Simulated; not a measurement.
**BP (F-43m): V_B, q = +1**

One charge state (+1) of a vacancy in BP (F-43m), run in a cell of 54 host atoms with 1 B taken out.

Method: plane-wave PAW DFT, r2SCAN; relaxation and single points of a defect supercell at fixed charge in a uniform background.

## Step 1: Starting point

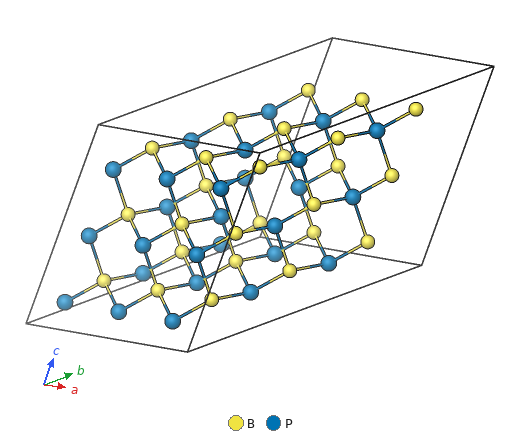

The starting structure, seen from a free direction (boron yellow, phosphorus blue).

The cell holds 53 atoms: 26 B and 27 P. Cell: a = 9.912 Å, b = 9.912 Å, c = 9.912 Å, α = 60.0°, β = 60.0°, γ = 60.0°. It derives from BP (space group F-43m). Nearest the centre at fractional (0.667, 0.333, 0.667): P40 at 2.02 Å, P22 at 2.02 Å, P24 at 2.02 Å, P28 at 2.02 Å, B25 at 3.30 Å, B9 at 3.30 Å, B29 at 3.30 Å, B5 at 3.30 Å. The cell carries charge +1.

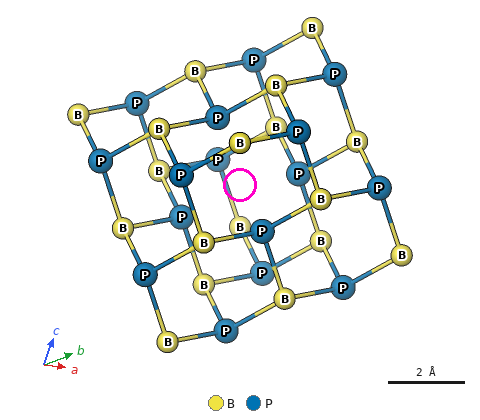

The atoms within 5 Å of the centre. A ring marks the centre wherever it is empty.

Coordinates:

```xyz
53
Lattice="0.0000 7.0087 7.0087 7.0087 0.0000 7.0087 7.0087 7.0087 0.0000" Properties=species:S:1:pos:R:3 pbc="T T T"
B     0.0000    0.0000    0.0000
P     3.5043    3.5043    3.5043
B     2.3362    2.3362    0.0000
P     5.8406    5.8406    3.5043
B     4.6725    4.6725    0.0000
P     8.1768    8.1768    3.5043
B     2.3362    0.0000    2.3362
P     5.8406    3.5043    5.8406
B     4.6725    2.3362    2.3362
P     8.1768    5.8406    5.8406
B     7.0087    4.6725    2.3362
P    10.5130    8.1768    5.8406
B     4.6725    0.0000    4.6725
P     8.1768    3.5043    8.1768
B     7.0087    2.3362    4.6725
P    10.5130    5.8406    8.1768
B     9.3449    4.6725    4.6725
P    12.8493    8.1768    8.1768
B     0.0000    2.3362    2.3362
P     3.5043    5.8406    5.8406
B     2.3362    4.6725    2.3362
P     5.8406    8.1768    5.8406
B     4.6725    7.0087    2.3362
P     8.1768   10.5130    5.8406
B     2.3362    2.3362    4.6725
P     5.8406    5.8406    8.1768
B     4.6725    4.6725    4.6725
P     8.1768    8.1768    8.1768
B     7.0087    7.0087    4.6725
P    10.5130   10.5130    8.1768
B     4.6725    2.3362    7.0087
P     8.1768    5.8406   10.5130
B     7.0087    4.6725    7.0087
P    10.5130    8.1768   10.5130
B     9.3449    7.0087    7.0087
P    12.8493   10.5130   10.5130
B     0.0000    4.6725    4.6725
P     3.5043    8.1768    8.1768
B     2.3362    7.0087    4.6725
P     5.8406   10.5130    8.1768
B     4.6725    9.3449    4.6725
P     8.1768   12.8493    8.1768
B     2.3362    4.6725    7.0087
P     5.8406    8.1768   10.5130
B     4.6725    7.0087    7.0087
P     8.1768   10.5130   10.5130
P    10.5130   12.8493   10.5130
B     4.6725    4.6725    9.3449
P     8.1768    8.1768   12.8493
B     7.0087    7.0087    9.3449
P    10.5130   10.5130   12.8493
B     9.3449    9.3449    9.3449
P    12.8493   12.8493   12.8493
```

The host's dielectric constants go in as inputs: 9.31 for the electrons alone, 9.42 with the ions, computed on the host (DFPT, PBEsol, on the r2SCAN cell), and a cell off the functional's own equilibrium shifts the ionic part.

The relaxed host is scaled by +3.0 % along all axes; the dielectric constants are those of the unstrained host.

The cell's shortest repeat is 9.9 Å.

## Step 2: Relaxing the atoms, r2SCAN

Random displacements of about 0.05 Å break the site symmetry at the start, so that the relaxation can reach a distorted minimum if there is one. Forces are taken on a 2×2×2 shifted mesh. The cell holds 1 electron fewer than the neutral one, with a uniform background that keeps it neutral on the whole.

qp1.relax/input.yaml

```yaml
crystal:
  lattice:
    - [0.0, 2.33623097, 2.33623097]
    - [2.33623097, 0.0, 2.33623097]
    - [2.33623097, 2.33623097, 0.0]
  atoms:
    - { symbol: B, position: [0.0, 0.0, 0.0] }
    - { symbol: P, position: [0.75, 0.75, 0.75] }
  supercell: [3, 3, 3]
  defects: [{ vacancy: 46 }]
total_charge: 1
basis:
  ecutwfc: 500
  xc_grid: 2
hamiltonian:
  xc: r2scan
  pseudopotentials: { kind: paw, paw: { folder: soft_1 } }
kpoints:
  mp_grid: { grid: [2, 2, 2], shift: [0.5, 0.5, 0.5] }
scf:
  occupations: { method: fixed }
  max_iter: 80
output:
  forces: true
  charged_corrections: { epsilon: 9.31, static_epsilon: 9.42 }
relax:
  f_tol: 0.02
  max_steps: 80
  random_displacement: { amplitude: 0.05, seed: 1532 }
checkpoint:
  write: "../qp1.relax.run"
  compress: false
  write_wavefunctions: true
  write_every: 100000
```

Run with:

```console
$ dft run input.yaml --threads 4 --pin off --max-ram 7536MiB --backend cpu --events-out ev --progress --plain --runs-dir out
```

Numbers of over 12 decimals in the logs are rounded to 6 here.

Log:

```text
[... repeated set-up lines and file paths are left out, and long positions are rounded to six places ...]
Engine: dft, aarch64-unknown-linux-gnu
Pseudopotentials: kind: paw
Pseudopotential: B, paw, valence charge 3, recommended cutoff 500 eV (meta_gga), soft_1/B.paw
Pseudopotential: P, paw, valence charge 5, recommended cutoff 500 eV (meta_gga), soft_1/P.paw
Functional definition: r2SCAN
  parameter k0 = 0.174
  parameter k1 = 0.065
  parameter a1 = 4.9479
  exchange = r2scan_x(k0 = k0, k1 = k1, a1 = a1)
  correlation = r2scan_c
Crystal: 53 atoms, lattice volume = 688.559 Å³
Basis set: ecut = 500 eV, 17477 PW (Γ), exchange–correlation on 150×150×150 points (8 copies of the dense FFT grid, shifted against one another)
Bands: 159, of which v1, the nominal top of the filled ones, is band 106 counted from 1 (105 counted from 0)
Symmetry: 1 space group operations
k-points: 4 of 8 (time reversal used)
Non-local potential: B, projectors of the file, l = 0: 2, l = 1: 2, l = 2: 1
Non-local potential: P, projectors of the file, l = 0: 2, l = 1: 2, l = 2: 1
PAW form: soft (Blöchl's): semilocal exchange-correlation on the pseudo side does not see the compensation charge
PAW frozen core: B, regenerated for the run's functional (the file was generated under x = pbe(κ = 0.804, μ = 0.219515), c = pbe(β = 0.066725))
PAW frozen core: P, regenerated for the run's functional (the file was generated under x = pbe(κ = 0.804, μ = 0.219515), c = pbe(β = 0.066725))
PAW one-centre angular grid: B, 302 points (default); XC on 223 of its mesh's 2233 points in the sphere
PAW one-centre angular grid: P, 302 points (default); XC on 160 Gauss nodes
Initial density: superposition of atomic densities (chi_scale 0.1, normalization cell, long waves kept (reshape's long-wave potential 0.02 eV rms))
Initial wavefunctions: pseudopotential atomic-orbital guess
Functional: x = r2scan, c = r2scan; τ floored in thin density (d = 2e-4 eV/Å³)
SCF iter   1: F=—  HF=-24602.660795 eV  |F-HF|=—  |Δ(HF+E_count)|=         —  Δρ=7.38e-2  dr2=4.32e1  dr2_τ=4.25e0  ethr=3.10e-3  ⟨swp⟩=5.0  Hψ=2347  notcnv=0  defer=196
preconditioner: auto → Resta (q_TF=auto, 2.242 Å⁻¹)  ε∞=4.5  [insulator: Δε(μ)=0.225 eV  Ē_g=10.980 eV  n_scr=136 (ndim 8)  ℏωp=20.6 eV  f_vac=0.000  ε∞_Penn≈4.5]
SCF iter   2: F=—  HF=-24594.820890 eV  |F-HF|=—  |Δ(HF+E_count)|=    7.84e0  Δρ=3.63e-2  dr2=8.51e0  dr2_τ=1.97e-1  ethr=3.10e-3  ⟨swp⟩=3.0  Hψ=1104  notcnv=0  defer=204
SCF iter   3: F=—  HF=-24594.215636 eV  |F-HF|=—  |Δ(HF+E_count)|=   6.05e-1  Δρ=8.71e-3  dr2=5.44e-1  dr2_τ=1.54e-2  ethr=3.10e-3  ⟨swp⟩=3.0  Hψ=1000  notcnv=0  defer=204
SCF iter   4: F=—  HF=-24594.244339 eV  |F-HF|=—  |Δ(HF+E_count)|=   2.87e-2  Δρ=1.35e-3  dr2=1.38e-2  dr2_τ=6.81e-4  ethr=2.57e-4  ⟨swp⟩=3.0  Hψ=888  notcnv=0  defer=204
SCF iter   5: F=—  HF=-24594.248468 eV  |F-HF|=—  |Δ(HF+E_count)|=   4.13e-3  Δρ=4.68e-4  dr2=3.74e-3  dr2_τ=9.74e-5  ethr=6.53e-6  ⟨swp⟩=3.8  Hψ=1066  notcnv=0  defer=204
SCF iter   6: F=—  HF=-24594.248005 eV  |F-HF|=—  |Δ(HF+E_count)|=   4.63e-4  Δρ=1.16e-4  dr2=1.36e-4  dr2_τ=5.22e-6  ethr=1.77e-6  ⟨swp⟩=2.2  Hψ=818  notcnv=0  defer=204
SCF iter   7: F=-24594.248019 eV  HF=-24594.248024 eV  |F-HF|=5.07e-6  |Δ(HF+E_count)|=   1.88e-5  Δρ=2.90e-5  dr2=9.79e-6  dr2_τ=3.33e-7  ethr=4.72e-9  ⟨swp⟩=3.8  Hψ=2440  notcnv=0
SCF 1 converged in 7 iterations: F = -24594.248019 eV  dr2 = 9.79e-6
  greatest PAW one-centre occupation: 0.780 electrons in one spin orbital (limit 2), on the P atom at site 23 (counted from 0), in its partial waves of l = 0
relax step   1: F+E_penalty+E_count = -24594.24801906 eV  Δ(F+E_penalty+E_count) = +0.000e0 eV  max|allowed force component| = 1.528e0 eV/Å  Δτ_max = 0.0000 Å  (7 SCF iters, dr2 threshold 1.00e-5 eV, accepted)
[... the SCF cycles and remarks between the steps are left out from here to the last step ...]
relax step   2: F+E_penalty+E_count = -24595.39299659 eV  Δ(F+E_penalty+E_count) = -1.145e0 eV  max|allowed force component| = 9.456e-1 eV/Å  Δτ_max = 0.1923 Å  (6 SCF iters, dr2 threshold 1.00e-4 eV, accepted)
relax step   3: F+E_penalty+E_count = -24595.78333439 eV  Δ(F+E_penalty+E_count) = -3.903e-1 eV  max|allowed force component| = 7.777e-2 eV/Å  Δτ_max = 0.0675 Å  (5 SCF iters, dr2 threshold 5.59e-5 eV, accepted)
relax step   4: F+E_penalty+E_count = -24595.78257887 eV  Δ(F+E_penalty+E_count) = +7.555e-4 eV  max|allowed force component| = 1.029e-1 eV/Å  Δτ_max = 0.0399 Å  (6 SCF iters, rejected (line search))
relax step   5: F+E_penalty+E_count = -24595.78508559 eV  Δ(F+E_penalty+E_count) = -1.751e-3 eV  max|allowed force component| = 2.787e-2 eV/Å  Δτ_max = 0.0145 Å  (5 SCF iters, accepted)
SCF iter   1: F=—  HF=-24595.785607 eV  |F-HF|=—  |Δ(HF+E_count)|=         —  Δρ=1.40e-4  dr2=1.11e-4  dr2_τ=5.80e-5  ethr=3.88e-7  ⟨swp⟩=5.2  Hψ=1392  notcnv=0  defer=204
SCF iter   2: F=—  HF=-24595.785681 eV  |F-HF|=—  |Δ(HF+E_count)|=   7.40e-5  Δρ=7.99e-5  dr2=3.04e-5  dr2_τ=3.25e-7  ethr=5.22e-8  ⟨swp⟩=3.0  Hψ=1084  notcnv=0  defer=204
SCF iter   3: F=—  HF=-24595.785474 eV  |F-HF|=—  |Δ(HF+E_count)|=   2.07e-4  Δρ=1.24e-5  dr2=1.50e-6  dr2_τ=5.60e-8  ethr=1.43e-8  ⟨swp⟩=3.0  Hψ=880  notcnv=0  defer=204
SCF iter   4: F=—  HF=-24595.785474 eV  |F-HF|=—  |Δ(HF+E_count)|=   7.95e-8  Δρ=3.26e-6  dr2=1.27e-7  dr2_τ=5.28e-9  ethr=7.06e-10  ⟨swp⟩=2.5  Hψ=769  notcnv=0  defer=204
SCF iter   5: F=-24595.785474 eV  HF=-24595.785474 eV  |F-HF|=1.16e-9  |Δ(HF+E_count)|=   1.29e-8  Δρ=1.23e-6  dr2=1.45e-8  dr2_τ=3.72e-10  ethr=4.72e-11  ⟨swp⟩=5.0  Hψ=1894  notcnv=0
SCF 6 converged in 5 iterations: F = -24595.785474 eV  dr2 = 1.45e-8
relax step   6: F+E_penalty+E_count = -24595.78547408 eV  Δ(F+E_penalty+E_count) = -3.885e-4 eV  max|allowed force component| = 3.101e-3 eV/Å  Δτ_max = 0.0026 Å  (5 SCF iters, accepted)
NSCF: frozen V_eff on 4 k-points
the band table was solved once a step of the walk had ended and its energy, with any forces and stress, was formed, with the checks that follow a solve (4008 applications of the Hamiltonian). They found nothing against the state; [...]
iter 1 solved again at ethr=6.84e-12 eV; its pass at ethr=3.10e-3 eV (dr2=1.45e-8 eV) is discarded
SCF iter   1: F=—  HF=-24595.785474 eV  |F-HF|=—  |Δ(HF+E_count)|=         —  Δρ=1.23e-6  dr2=1.45e-8  dr2_τ=3.72e-10  ethr=6.84e-12  ⟨swp⟩=1.0  Hψ=1768  notcnv=0
SCF iter   2: F=-24595.785474 eV  HF=-24595.785474 eV  |F-HF|=1.78e-9  |Δ(HF+E_count)|=   1.85e-9  Δρ=7.10e-7  dr2=3.54e-9  dr2_τ=8.29e-11  ethr=6.84e-12  ⟨swp⟩=3.8  Hψ=1331  notcnv=0
SCF 7 converged in 2 iterations: F = -24595.785474 eV  dr2 = 3.54e-9
NSCF: frozen V_eff on 4 k-points
the band table was solved once a step of the walk had ended and its energy, with any forces and stress, was formed, with the checks that follow a solve (2484 applications of the Hamiltonian). They found nothing against the state; [...]
SCF converged after 2 iterations
Free energy (F): -24595.785474 eV
Harris-Foulkes:  -24595.785474 eV  (|F-HF|=1.78e-9)
Internal energy: -24595.785474 eV  (E = F + TS)
E sigma→0 (E₀):  -24595.785474 eV
Fermi energy:    8.046599 eV
--- Per-component energies (eV) ---
  E_band       = 289.940377
  E_kinetic    = 3070.388180
  E_local      = -1923.531015  (includes V_loc(G=0)·N_el)
  E_nonlocal   = 1033.133937
  E_hartree    = 537.033690
  E_xc         = -2653.577947
  E_vxc        = -2824.550380  (∫ρ·V_xc dr)
  E_paw        = -17346.392056  (= ΣΔE_a)
  E_vpaw       = -268.279893  (= ΣTr[D̂ρ^β])
  E_aug_tail   = 0.000005  (compensation charges beyond the density's cutoff)
  E_vtau       = 128.712194  (kinetic-family band-sum trace: ∫τ·v_τ [+ j·A + Jᵃ·Aᵃ] dr)
  E_ewald      = -7309.908030
  E_core_change = -2.932238  (= ΣΔE_core)
  E_smearing   = -0.000000  (= −TS)
  E_closure    = -0.000000  (closes the sum)
  E_deformation_potential = 14.670557  (in the stress; not in F)
  Σ components = -24595.785474   (vs F -24595.785474, Δ=0.00e0)
--- Forces (eV/Å), atoms counted from 1 ---
  atom   1  B      0.00062738     0.00051011    -0.00046532
  atom   2  P      0.00077218    -0.00077775    -0.00174490
  [... 8 atoms left out ...]
  atom  11  B      0.00082138     0.00011390     0.00002662
  [... 10 atoms left out ...]
  atom  22  P      0.00141195     0.00120364     0.00014540
  [... 1 atom left out ...]
  atom  24  P     -0.00086302    -0.00142522     0.00024651
  atom  25  B     -0.00133729    -0.00080168     0.00087974
  [... 2 atoms left out ...]
  atom  28  P     -0.00299212     0.00207066    -0.00263836
  [... 8 atoms left out ...]
  atom  37  B      0.00016865     0.00034065     0.00028958
  [... 2 atoms left out ...]
  atom  40  P      0.00152106    -0.00221915    -0.00133215
  [... 2 atoms left out ...]
  atom  43  B     -0.00106018    -0.00080499     0.00071252
  [... 6 atoms left out ...]
  atom  50  B      0.00030919    -0.00120095     0.00122783
  [... 1 atom left out ...]
  atom  52  B      0.00155608    -0.00073382     0.00094739
  [... 1 atom left out ...]
  max |Σ_I F_I| component: 5.59e-3 eV/Å
--- Charged-cell corrections in eV (Makov–Payne, q = +1.000 e, ε = 9.420) ---
  F (periodic)     = -24595.785474  (uncorrected; the corrections below are reported, never added to it)
  E_corr1          = +0.249994  (monopole, q²α_M/2εL)
  F Makov-Payne    = -24595.535480  (F + E_corr1; no measured alignment; for a localised charge, not one spread in a band: unchecked)
  no potential alignment in this run, which stands beside a crystal: run the host's input off dft write-host-input, and read the two finished runs by dft place-levels (neither reads a slab, a wire or a sheet, whose cell leaves a vacuum)
--- Band table (eV) ---
  k-point 0: bands = ["-7.4666", "-6.5264", "-5.9495", "-5.9494", [... 151 left out ...] "13.6018", "13.9128", "14.0328", "14.0329"]
  k-point 1: bands = ["-7.1562", "-6.8320", "-6.5010", "-6.2365", [... 151 left out ...] "13.9149", "13.9452", "14.0167", "14.0460"]
  [... further k-points left out ...]
--- Relaxed structure (6 steps of the walk, 5 accepted, 0 SCFs on fresh bases) ---
  F+E_penalty+E_count = -24595.78547408 eV   max|allowed force component| = 3.101e-3 eV/Å
  atoms:
    - { symbol: B, position: [0.000641, -0.001378, -0.000176] }
    - { symbol: P, position: [0.251727, 0.247606, 0.250894] }
    [... 8 atoms left out ...]
    - { symbol: B, position: [-0.000689, 0.332664, 0.667310] }
    [... 10 atoms left out ...]
    - { symbol: P, position: [0.576591, 0.241147, 0.575758] }
    [... 1 atom left out ...]
    - { symbol: P, position: [0.578531, 0.243076, 0.933913] }
    - { symbol: B, position: [0.334157, 0.332677, -0.001827] }
    [... 2 atoms left out ...]
    - { symbol: P, position: [0.578482, 0.599372, 0.577693] }
    [... 8 atoms left out ...]
    - { symbol: B, position: [0.668131, -0.001289, -0.001837] }
    [... 2 atoms left out ...]
    - { symbol: P, position: [0.934762, 0.243050, 0.577714] }
    [... 2 atoms left out ...]
    - { symbol: B, position: [0.668107, 0.332674, -0.001488] }
    [... 6 atoms left out ...]
    - { symbol: B, position: [0.668121, 0.663523, 0.333356] }
    [... 1 atom left out ...]
    - { symbol: B, position: [0.668113, 0.663873, 0.667307] }
    [... 1 atom left out ...]
```

Wall time 2.7 min (4 threads of Arm Neoverse V1, shared host); peak memory 3.1 GiB.

The steps of the relaxation:

| step | energy less that of the first step (eV) | largest force component (eV/Å) |
| --- | --- | --- |
| 1 | 0.0000 | 1.5277 |
| 2 | -1.1450 | 0.9456 |
| 3 | -1.5353 | 0.0778 |
| 4 | -1.5346 | 0.1029 |
| 5 | -1.5371 | 0.0279 |
| 6 | -1.5375 | 0.0031 |

Relaxation step 4 was tried and not accepted.

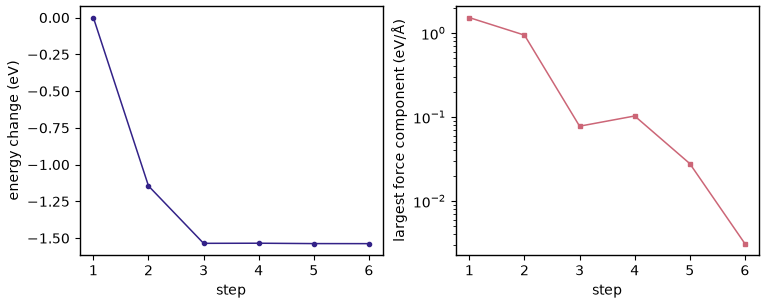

Energy and largest force along the relaxation.

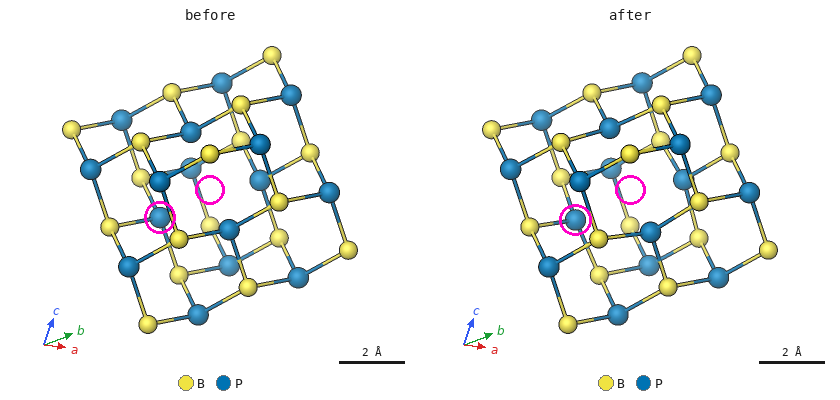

Before and after: the atoms that start within 5 Å of the centre. P22, which moves most, is ringed if it is among them. A ring with no atom in it marks the empty centre.

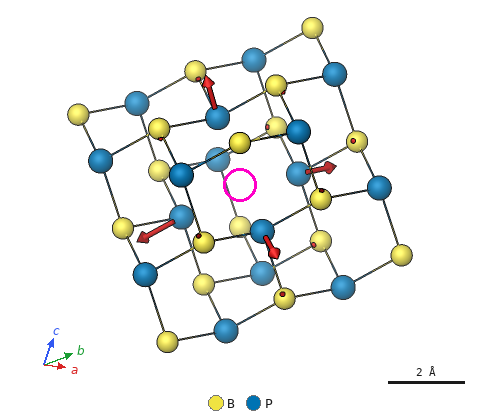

Displacements in the relaxation from the typed sites near the centre, exaggerated, the mean shift taken out; the longest in the cell stands for 0.18 Å. A ring marks the centre wherever it is empty.

The atoms that moved most (Å, from the sites as typed, ahead of the random displacement, the mean shift of all atoms taken out):

| atom | dx | dy | dz | length |
| --- | --- | --- | --- | --- |
| P22 | -0.104 | -0.104 | -0.104 | 0.180 |
| P28 | 0.084 | -0.077 | 0.084 | 0.142 |
| P40 | -0.077 | 0.084 | 0.084 | 0.141 |
| P24 | 0.084 | 0.084 | -0.076 | 0.141 |
| P16 | 0.001 | 0.001 | 0.015 | 0.015 |
| P32 | 0.015 | 0.001 | 0.001 | 0.015 |
| P2 | 0.001 | 0.015 | 0.001 | 0.015 |
| B50 | -0.010 | 0.007 | -0.006 | 0.014 |

The largest force component ends at 0.0031 eV/Å, within the tolerance of 0.02 eV/Å. The energy fell by 1.54 eV, counted from the randomly displaced start.

The atoms nearest to the centre after the run:

| atom | distance (Å) |
| --- | --- |
| P28 | 2.153 |
| P24 | 2.163 |
| P40 | 2.170 |
| P22 | 2.211 |
| B35 | 3.284 |
| B52 | 3.287 |
| B50 | 3.288 |
| B25 | 3.291 |
| B43 | 3.293 |
| B11 | 3.297 |
| B9 | 3.299 |
| B37 | 3.301 |
| B29 | 3.305 |
| B5 | 3.305 |
| B45 | 3.309 |
| B41 | 3.315 |

(Part 1 of 2 ends here.)

[Logs are printed without paths, hosts, clocks, repeated set-up lines and the standing remarks that a program may print on its own settings, such as how far it seeks lower states.]

[Hosts, paths, dates, database ids (printed as entryN), source tags and the programs' standing remarks are cut or masked in the printed files.]

[A defect's name tells the site on which it was built; relaxed atoms can leave that site.]

[For some hosts the program warned that the k-mesh of the response run may be too coarse for force constants and the static dielectric constant; such warnings are not shown here.]
